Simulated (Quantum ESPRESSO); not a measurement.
# Infrared spectrum of CdTe from first principles

CdTe, cubic, space group F4̄3m (No. 216), a = 6.410 Å. Zone-centre modes computed with LDA in Quantum ESPRESSO. Each line is drawn with a width of 4 cm⁻¹, chosen for the plot; the lines are those of transverse modes, and the longitudinal ones of polar modes lie higher.

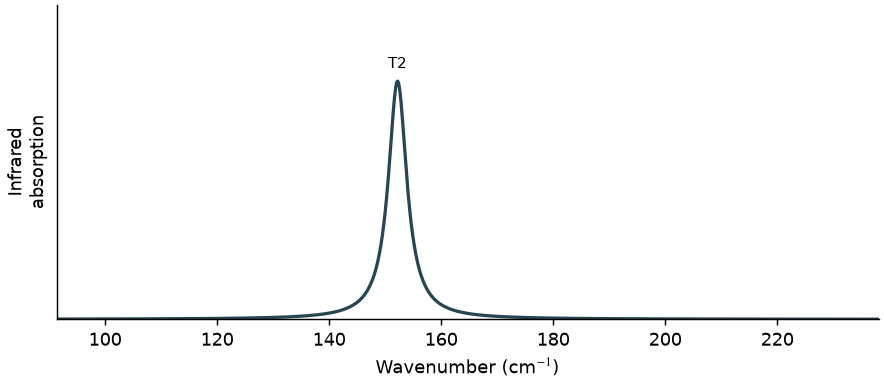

With two atoms in the primitive cell there are 3 optical modes. The two transverse ones lie at 152.2 cm⁻¹; the longitudinal one is lifted by its electric field.

Wall times in the study that this comes from, which may hold more runs than are used here (LDA, CdTe, 2 atoms, k-mesh 8×8×8, cutoff 40 Ry), on shared hosts:

| program | run | hardware | wall time |
| --- | --- | --- | --- |
| Quantum ESPRESSO's pw.x | SCF | 4 MPI ranks of Arm Neoverse V2 | 6 s |
| Quantum ESPRESSO's ph.x | phonons by linear response | 4 MPI ranks of Arm Neoverse V2 | 80 s |
| Quantum ESPRESSO's dynmat.x | zone-centre modes, IR and Raman | 1 thread of Arm Neoverse V2 | 0.47 s |

Each time is that of one step. Some steps read the files of earlier runs, which need not all be listed here.

[This study's Quantum ESPRESSO runs used version 7.5.]
